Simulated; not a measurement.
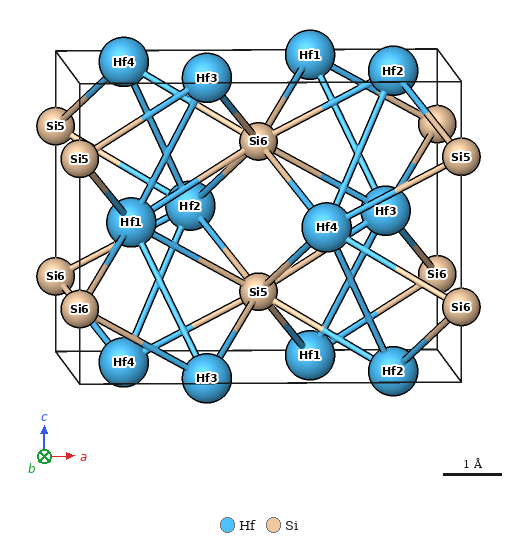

Fig. 1: The input geometry (ball-and-stick view of the cell 2 times as large as that of the calculation, set on its symmetry axes, seen at an oblique angle; atoms are numbered from 1 in the order of the input).

**Single-point calculation, with input and output: Hf2Si**

Hf2Si (I4/mcm, 6 atoms in the cell), computed with DFT, PBE, plane waves, PAW, no spin polarisation.

The structure derives from a Materials Project entry. Some settings of this run were made unusual or wrong on purpose. Figures and captions count atoms from 1; the log counts them from 0 in places.

The input:
```yaml
crystal:
  lattice:
    - [-3.3244737386, 3.3244737386, 2.6222854327]
    - [3.3244737386, -3.3244737386, 2.6222854327]
    - [3.3244737386, 3.3244737386, -2.6222854327]
  atoms:
    - { symbol: Hf, position: [0.8431026419, 0.6568973581, 0.5] }
    - { symbol: Hf, position: [0.3431026419, 0.8431026419, 0.1862052838] }
    - { symbol: Hf, position: [0.1568973581, 0.3431026419, 0.5] }
    - { symbol: Hf, position: [0.6568973581, 0.1568973581, 0.8137947162] }
    - { symbol: Si, position: [0.75, 0.75, 0.0] }
    - { symbol: Si, position: [0.25, 0.25, 0.0] }
basis:
  ecutwfc: 420
kpoints:
  mp_grid: { grid: [10, 10, 10] }
hamiltonian:
  xc: pbe
scf:
  occupations: { method: fixed }
  max_iter: 75
output:
  forces: true
  eigenvalues: true
  stress: true
```

Hardware: 1 thread of an x86-64 CPU, shared host.

Launched with:
```bash
dft run input.yaml --threads 1 --pin off --max-ram 2560MiB --backend cpu --events-out ev --progress --plain --runs-dir out
```

The program's output:
```
Engine: dft, x86_64-unknown-linux-gnu
Pseudopotentials: kind: paw
Pseudopotential: Hf, paw, valence charge 26, recommended cutoff 420 eV (normal), Hf.paw
Pseudopotential: Si, paw, valence charge 4, recommended cutoff 420 eV (normal), Si.paw
Functional definition: PBE
  parameter kappa = 0.804
  parameter beta = 0.06672455060314922
  exchange = pbe_x(kappa = kappa, mu = beta*pi^2/3)
  correlation = pbe_c(beta = beta)
Crystal: 6 atoms, lattice volume = 115.927 Å³
Basis set: ecut = 420 eV, 2225 PW (Γ), exchange–correlation on 72×72×72 points (8 copies of the dense FFT grid, shifted against one another)
Bands: 68, of which v1, the nominal top of the filled ones, is band 56 counted from 1 (55 counted from 0)
Symmetry: 16 space group operations
Space group: I4/mcm (ITA 140), of the structure as read, at distance tolerance 4.9e-5 Å
k-points: 102 of 1000
Non-local potential: Hf, projectors of the file, l = 0: 3, l = 1: 2, l = 2: 2, l = 3: 3
Non-local potential: Si, projectors of the file, l = 0: 2, l = 1: 2, l = 2: 2
PAW form: soft (Blöchl's): semilocal exchange-correlation on the pseudo side does not see the compensation charge
PAW one-centre angular grid: Hf, 590 points (default); XC on 64 Gauss nodes
PAW one-centre angular grid: Si, 110 points (default); XC on 64 Gauss nodes
Initial density: superposition of atomic densities (neutral atoms: chi_scale 0, normalization atom), corrected by the library's trained network
Initial wavefunctions: pseudopotential atomic-orbital guess
Functional: x = pbe(κ = 0.804, μ = 0.2195149727645171), c = pbe(β = 0.06672455060314922)
SCF iter   1: F=—  HF=-64161.417955 eV  |F-HF|=—  |Δ(HF+E_count)|=         —  Δρ=4.19e-3  dr2=4.01e-2  ethr=1.77e-3  ⟨swp⟩=4.8  Hψ=20555  notcnv=0  defer=993
preconditioner: auto → Resta (q_TF=auto, 2.713 Å⁻¹)  ε∞=5.3  [insulator: Δε(μ)=0.000 eV  Ē_g=16.919 eV  n_scr=38 (ndim 8)  ℏωp=35.2 eV  f_vac=0.000  ε∞_Penn≈5.3]
SCF iter   2: F=—  HF=-64161.411235 eV  |F-HF|=—  |Δ(HF+E_count)|=   6.72e-3  Δρ=2.08e-3  dr2=7.58e-3  ethr=3.58e-5  ⟨swp⟩=2.0  Hψ=9399  notcnv=0  defer=1019
SCF iter   3: F=—  HF=-64161.410081 eV  |F-HF|=—  |Δ(HF+E_count)|=   1.15e-3  Δρ=4.56e-4  dr2=2.20e-4  ethr=6.77e-6  ⟨swp⟩=2.0  Hψ=7738  notcnv=0  defer=1020
SCF iter   4: F=—  HF=-64161.410056 eV  |F-HF|=—  |Δ(HF+E_count)|=   2.45e-5  Δρ=2.90e-4  dr2=7.58e-5  ethr=1.97e-7  ⟨swp⟩=2.0  Hψ=12045  notcnv=0  defer=856
SCF iter   5: F=—  HF=-64161.410011 eV  |F-HF|=—  |Δ(HF+E_count)|=   4.55e-5  Δρ=1.34e-4  dr2=5.01e-5  ethr=6.77e-8  ⟨swp⟩=2.0  Hψ=12020  notcnv=0  defer=630
SCF iter   6: F=—  HF=-64161.410005 eV  |F-HF|=—  |Δ(HF+E_count)|=   5.11e-6  Δρ=5.44e-5  dr2=7.69e-6  ethr=4.47e-8  ⟨swp⟩=2.0  Hψ=7304  notcnv=0  defer=630
SCF iter   7: F=—  HF=-64161.410004 eV  |F-HF|=—  |Δ(HF+E_count)|=   9.99e-7  Δρ=3.01e-5  dr2=2.60e-6  ethr=6.86e-9  ⟨swp⟩=2.0  Hψ=7421  notcnv=0  defer=630
SCF iter   8: F=—  HF=-64161.410004 eV  |F-HF|=—  |Δ(HF+E_count)|=   4.39e-7  Δρ=1.90e-5  dr2=1.04e-6  ethr=2.33e-9  ⟨swp⟩=1.4  Hψ=6427  notcnv=0  defer=630
SCF iter   9: F=—  HF=-64161.410004 eV  |F-HF|=—  |Δ(HF+E_count)|=   1.62e-7  Δρ=1.27e-5  dr2=4.50e-7  ethr=9.27e-10  ⟨swp⟩=1.1  Hψ=6324  notcnv=0  defer=630
SCF iter  10: F=-64161.410004 eV  HF=-64161.410004 eV  |F-HF|=3.23e-8  |Δ(HF+E_count)|=   1.10e-7  Δρ=4.11e-6  dr2=4.49e-8  ethr=8.93e-11  ⟨swp⟩=9.9  Hψ=35489  notcnv=0
WARN: a fill by count may have filled part of one level: at k-index 97 the highest filled band, 18.054051 eV, and the lowest empty band, 18.054051 eV, stand 1.066e-14 eV apart, within the solve's uncertainty, 3.162e-4 eV. If they are one level, whatever splits it, however little, can move the result. A smearing (`scf.occupations.method` with a `width`) well over the split that the run's distortions make, where the deck can take one, can fill the level evenly. On an open shell (a free atom, a radical) an even fill, a smearing's or one that the run's symmetry operations hold, can lie tenths of an eV above a state that splits the level, and an energy difference taken against it is then off by as much. To look for that state on an open shell, re-run with `crystal.symmetry.detect: false`, without `crystal.symmetry.time_reversal: true` (on a non-collinear deck from a starting moment too), where the deck allows it, and compare the energies; that run can end on one of several states, or fail to converge. If the gap is true, a tighter SCF threshold (`scf.convergence.dr2_threshold`, or `saddle.dr2_threshold`, `phonons.dr2_threshold` by `fd` or `hamiltonian.hubbard.lr.dr2_threshold` where that key governs the SCF) lowers that uncertainty; where it stays it is the eigensolver's: a larger `scf.n_extra_bands` or, on support functions, `scf.eigensolver.kind: davidson` lowers it. See `scf.occupations.method`, Limitations, in the input reference
SCF 1 converged in 10 iterations: F = -64161.410004 eV  dr2 = 4.49e-8
  greatest PAW one-centre occupation: 0.998 electrons in one spin orbital (limit 2), on the Hf atom at site 3 (counted from 0), in its partial waves of l = 0
```

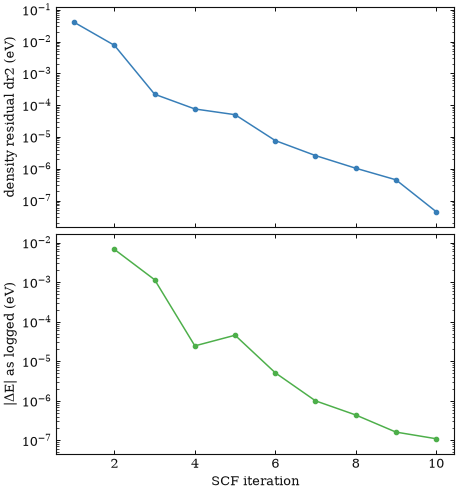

Fig. 2: Convergence of the self-consistent field: density residual dr2 and size of the energy change against the SCF iteration. The residual falls at every step.

```
SCF converged after 10 iterations
Free energy (F): -64161.410004 eV
Harris-Foulkes:  -64161.410004 eV  (|F-HF|=3.23e-8)
Internal energy: -64161.410004 eV  (E = F + TS)
E sigma→0 (E₀):  -64161.410004 eV
Fermi energy:    18.054051 eV
--- Per-component energies (eV) ---
  E_band       = 25.522634
  E_kinetic    = 1771.630991
  E_local      = -22557.048614  (includes V_loc(G=0)·N_el)
  E_nonlocal   = -4927.464347
  E_hartree    = 10602.966472
  E_xc         = -1310.949105
  E_vxc        = -1159.010832  (∫ρ·V_xc dr)
  E_paw        = -28733.499693  (= ΣΔE_a)
  E_vpaw       = 5691.487499  (= ΣTr[D̂ρ^β])
  E_aug_tail   = 0.000007  (compensation charges beyond the density's cutoff)
  E_ewald      = -19007.045715
  E_smearing   = -0.000000  (= −TS)
  E_closure    = 0.000000  (closes the sum)
  Σ components = -64161.410004   (vs F -64161.410004, Δ=0.00e0)
--- Forces (eV/Å), atoms counted from 1 ---
  atom   1  Hf    -0.02909112     0.02909112     0.00000000
  atom   2  Hf     0.02909112     0.02909112     0.00000000
  atom   3  Hf     0.02909112    -0.02909112     0.00000000
  atom   4  Hf    -0.02909112    -0.02909112     0.00000000
  atom   5  Si    -0.00000000     0.00000000     0.00000000
  atom   6  Si     0.00000000     0.00000000     0.00000000
  max |Σ_I F_I| component: 7.63e-17 eV/Å
--- Stress (GPa, compression-positive) ---
       -3.489560       0.000000      -0.000000
        0.000000      -3.489560       0.000000
        0.000000      -0.000000      -4.647882
  P = ⅓ Tr σ = -3.8757 GPa (-38.757 kbar)
--- Band table (eV; the first three rows and the last of 102) ---
  k-point 0: bands = ["-44.0570", "-44.0298", "-43.9972", "-43.9972", "-12.9147", "-12.9076", "-12.8110", "-12.8110", "-12.7938", "-12.7938", "-12.7032", "-12.6829", "-12.6712", "-12.4157", "-12.3917", "-12.3917", "5.9520", "5.9719", "5.9760", "5.9772", "5.9784", "5.9851", "5.9851", "5.9862", "5.9862", "5.9870", "5.9910", "5.9910", "5.9946", "5.9975", "5.9989", "6.0020", "6.0054", "6.0055", "6.0055", "6.0065", "6.0087", "6.0145", "6.0145", "6.0215", "6.0326", "6.0326", "6.0358", "6.0358", "7.0644", "11.5155", "13.5812", "13.8984", "14.3183", "14.3183", "16.0840", "16.0840", "16.2784", "16.2784", "16.5132", "16.5865", "19.4209", "19.4904", "19.4956", "19.9378", "19.9378", "20.0075", "20.0075", "20.8111", "21.4990", "22.2947", "22.8635", "23.0724"]
  k-point 1: bands = ["-44.0561", "-44.0296", "-43.9984", "-43.9972", "-12.9128", "-12.9101", "-12.8108", "-12.8098", "-12.8001", "-12.7939", "-12.7001", "-12.6859", "-12.6520", "-12.4186", "-12.4033", "-12.3920", "5.9540", "5.9724", "5.9762", "5.9763", "5.9787", "5.9825", "5.9854", "5.9858", "5.9881", "5.9893", "5.9898", "5.9912", "5.9944", "5.9973", "5.9980", "6.0025", "6.0041", "6.0063", "6.0071", "6.0077", "6.0087", "6.0139", "6.0140", "6.0216", "6.0315", "6.0326", "6.0349", "6.0359", "7.1254", "11.5513", "13.4377", "13.4636", "14.4412", "14.7088", "16.0275", "16.0908", "16.1066", "16.2943", "16.5410", "16.6518", "19.1135", "19.4480", "19.5074", "19.7069", "19.8280", "20.0210", "20.5846", "21.0512", "21.7276", "22.2362", "22.8627", "23.0662"]
  k-point 2: bands = ["-44.0536", "-44.0288", "-44.0016", "-43.9972", "-12.9217", "-12.8956", "-12.8402", "-12.8085", "-12.7942", "-12.7782", "-12.7044", "-12.6829", "-12.6122", "-12.4344", "-12.4273", "-12.3927", "5.9590", "5.9717", "5.9764", "5.9773", "5.9780", "5.9798", "5.9860", "5.9863", "5.9873", "5.9917", "5.9919", "5.9919", "5.9942", "5.9968", "5.9968", "6.0019", "6.0024", "6.0063", "6.0088", "6.0101", "6.0113", "6.0130", "6.0131", "6.0216", "6.0285", "6.0324", "6.0325", "6.0362", "7.2965", "11.6499", "12.8062", "13.2493", "14.6670", "14.9946", "15.8711", "16.0889", "16.1733", "16.3044", "16.4963", "16.6137", "18.8625", "19.3360", "19.3895", "19.5425", "19.6248", "20.2785", "21.3752", "21.4550", "22.0669", "22.1213", "22.7001", "23.0313"]
  k-point 101: bands = ["-44.0269", "-44.0189", "-44.0189", "-44.0167", "-12.9901", "-12.9148", "-12.8770", "-12.7432", "-12.7432", "-12.7017", "-12.6849", "-12.6268", "-12.5137", "-12.5137", "-12.4983", "-12.4983", "5.9645", "5.9773", "5.9786", "5.9786", "5.9799", "5.9816", "5.9816", "5.9863", "5.9898", "5.9957", "5.9962", "5.9962", "6.0012", "6.0012", "6.0048", "6.0052", "6.0052", "6.0061", "6.0088", "6.0101", "6.0101", "6.0104", "6.0161", "6.0178", "6.0180", "6.0180", "6.0229", "6.0276", "8.4609", "12.0195", "12.4745", "12.5355", "12.5355", "15.0607", "15.5440", "15.5440", "16.6431", "17.0717", "17.5279", "17.8064", "17.8727", "17.8727", "18.8210", "18.9150", "19.1893", "19.1893", "21.8405", "21.8450", "22.2935", "22.2935", "22.3481", "22.3481"]
```

Outcome:

- outcome: converged
- space group (tolerance 0.01 Å): I4/mcm (140)
- electrons treated: 112
- free energy: −64161.4100 eV
- Fermi energy: 18.054 eV
- gap on the k-point mesh: none (metallic)
- pressure: −3.88 GPa
- largest force (length of the vector): 0.041 eV/Å
- wall time: 44 s
- peak memory: 0.79 GiB

Diagnosis:

The input was spoiled on purpose: fixed occupations whatever the gap (`scf.occupations`). Fixed occupations are valid only where a gap stays open. The program still converged, but the numbers can't be taken as results for the intended system. Notes on the run: filled and empty bands overlap.
